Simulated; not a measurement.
# Bands of GeSb₂Te₄ along high-symmetry lines

GeSb₂Te₄ (space group R3̄m, No. 166), with a = 4.319 Å and c = 39.684 Å. The plot shows bands calculated with the PBE functional (a plane-wave cutoff of 420 eV and 10 × 10 × 10 k-points). Dots are the computed points. Zero is the Fermi level.

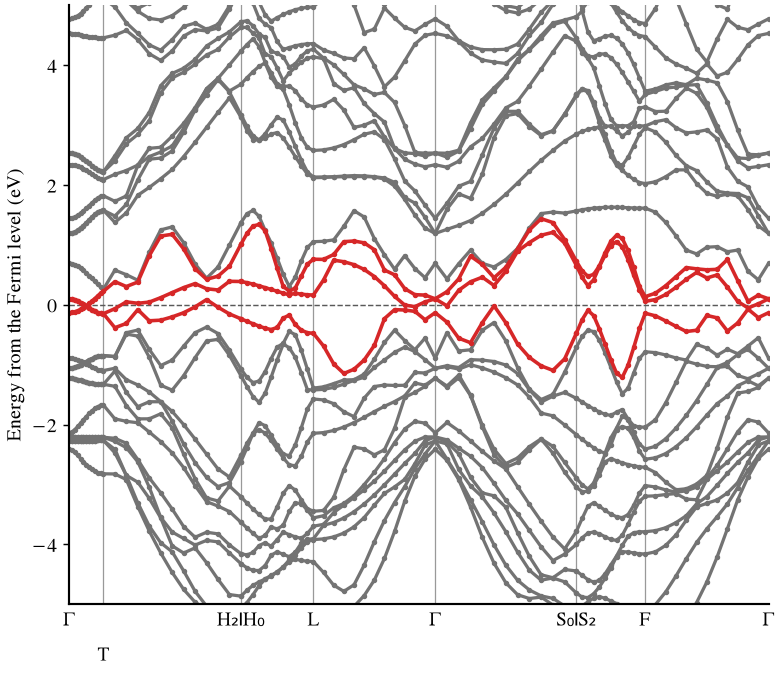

Three bands cross the Fermi level on these lines, so there is no gap. The lowest of them runs from −1.21 eV between F and S₂ (about 33 % of the way from F) to 0.09 eV between H₂ and T (about 25 % of the way from H₂). Another, higher up, runs from −0.15 eV at T to 1.21 eV between S₀ and Γ (about 17 % of the way from S₀). The run leaves out spin–orbit coupling, which for Te and Sb splits and shifts bands noticeably.

Cost of the run (SCF, bands and DOS, PBE, GeSb2Te4, 7 atoms, k-mesh 10×10×10, cutoff 420 eV, dense mesh 16×16×16): 2.7 min of wall time on 4 threads of Arm Neoverse V1, shared host.
